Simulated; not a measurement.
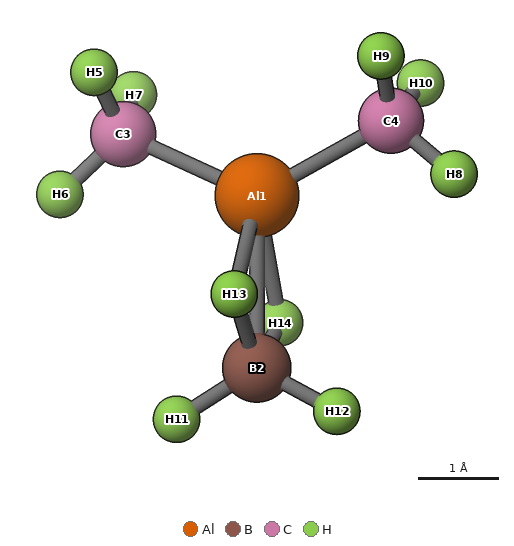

**Figure 1.** The structure as given in the input (ball-and-stick view, seen at a tilt; atoms are numbered from 1 in the order of the input). Sticks mark near contacts.

**Single-point calculation, with input and output: C2H10AlB**

System: C2H10AlB.
Method: RHF-CCSD(T), frozen core/def2-TZVP.

The geometry comes from this level: B3LYP-D4/def2-SVP.

Input
```yaml
crystal:
  periodic: [false, false, false]
  atoms:
    - {symbol: Al, position_ang: [0.124649, -0.104052, 0.088185]}
    - {symbol: B, position_ang: [-1.359857, 1.132293, -0.963746]}
    - {symbol: C, position_ang: [-0.292671, -0.581072, 1.933182]}
    - {symbol: C, position_ang: [1.715137, -0.603536, -0.925030]}
    - {symbol: H, position_ang: [-0.350756, -1.676794, 2.057875]}
    - {symbol: H, position_ang: [-1.251596, -0.154804, 2.269293]}
    - {symbol: H, position_ang: [0.492817, -0.228276, 2.624486]}
    - {symbol: H, position_ang: [1.692505, -0.217840, -1.957095]}
    - {symbol: H, position_ang: [1.826882, -1.700929, -0.978370]}
    - {symbol: H, position_ang: [2.631205, -0.218305, -0.443087]}
    - {symbol: H, position_ang: [-2.367246, 1.479443, -0.395701]}
    - {symbol: H, position_ang: [-1.167844, 1.463822, -2.108832]}
    - {symbol: H, position_ang: [-1.327093, -0.151526, -0.929195]}
    - {symbol: H, position_ang: [-0.366112, 1.561577, -0.271965]}
basis:
  gaussian: {orbitals: def2-TZVP, initial_orbitals: start.molden}
correlation: {method: ccsd_t}
scf: {omitted_lower_state_checks: [starts]}
output: {orbitals: {seedname: orbitals}}
```

Machine: 2 threads of Arm Neoverse V1, 23 GiB of memory available, shared host.

Launch command:
```bash
dft run in.yaml --threads 2 --pin off --events-out ev --progress --plain --max-ram 4352MiB
```

The program's output
```
Functional definition: HF
  name "HF"
  cite "Fock, Z. Phys. 61, 126 (1930) doi:10.1007/BF01340294"
  parent pbe
  exchange = exact_x
  correlation = 0
these checks for a lower state are left out or cut short: starts
1306 factors; integrals over basis functions are off by at most 1.1e-3 eV
mean field evaluation 1: about -9474.4854 eV, gradient 2.4e1 eV
mean field evaluation 2: about -9475.0793 eV, gradient 6.5e-1 eV
mean field evaluation 4: about -9475.2265 eV, gradient 3.9e-3 eV
mean field evaluation 8: about -9475.2265 eV, gradient 9.2e-7 eV
mean field -9475.22646568 eV, -348.2081500744 hartree, gradient 1.3e-6 eV, S^2 0.000000; 0 other end points of the search recorded, 0 dependent functions left out
8 core orbitals not correlated: weight in the atoms' cores, before any rotation towards them, 1.000 or more for the frozen orbitals, at most 0.000 for the correlated occupied ones
reference -9475.22646568 eV, -348.2081500744 hartree; 12, 12 occupied and 170, 170 virtual orbitals, 1306 factors
second order -15.27277926 eV of doubles, -0.00000000 eV of singles
cycle   1  -16.49486123 eV  change    -1.2e0 eV  update   8.5e-2
cycle   2  -16.96028288 eV  change   -4.7e-1 eV  update   2.5e-2
cycle   3  -17.00999402 eV  change   -5.0e-2 eV  update   8.1e-3
cycle   4  -17.00814404 eV  change    1.8e-3 eV  update   2.2e-3
cycle   5  -17.00741326 eV  change    7.3e-4 eV  update   7.0e-4
cycle   6  -17.00716649 eV  change    2.5e-4 eV  update   2.1e-4
cycle   7  -17.00718658 eV  change   -2.0e-5 eV  update   6.0e-5
cycle   8  -17.00720386 eV  change   -1.7e-5 eV  update   2.2e-5
```

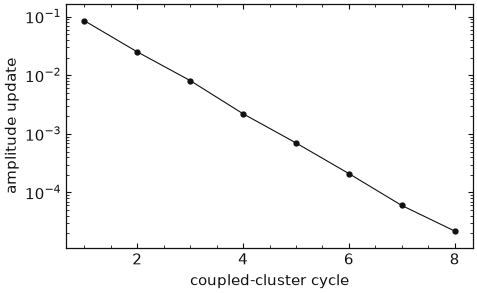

**Figure 2.** Convergence of the coupled-cluster equations: amplitude update against the coupled-cluster cycle. The residual falls at every step.

```
perturbative correction -0.58864863 eV, -0.0216324382 hartree
Total energy: -9492.82231816 eV, -348.8547857264 hartree
Checks for a lower state left out: starts
```

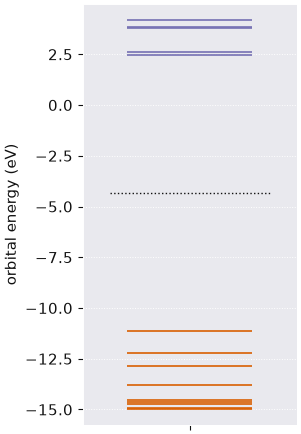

**Figure 3.** Orbital energies near the frontier; the dotted line parts filled from empty levels, and levels within 0.02 eV of each other stand side by side. Highest filled −11.14 eV, lowest empty 2.47 eV, 13.61 eV apart.

Summary

| quantity | value |
| --- | --- |
| outcome | converged |
| total energy | −9492.8223 eV |
| mean-field energy | −9475.2265 eV |
| CCSD correlation | −17.0072 eV |
| (T) correction | −0.5886 eV |
| T1 diagnostic | 0.010 |
| SCF solution under orbital rotations | stable |
| HOMO | −11.14 eV |
| LUMO | 2.47 eV |
| wall time | 55 s (CPU time 1.8 min) |
| peak memory | 2.2 GiB |
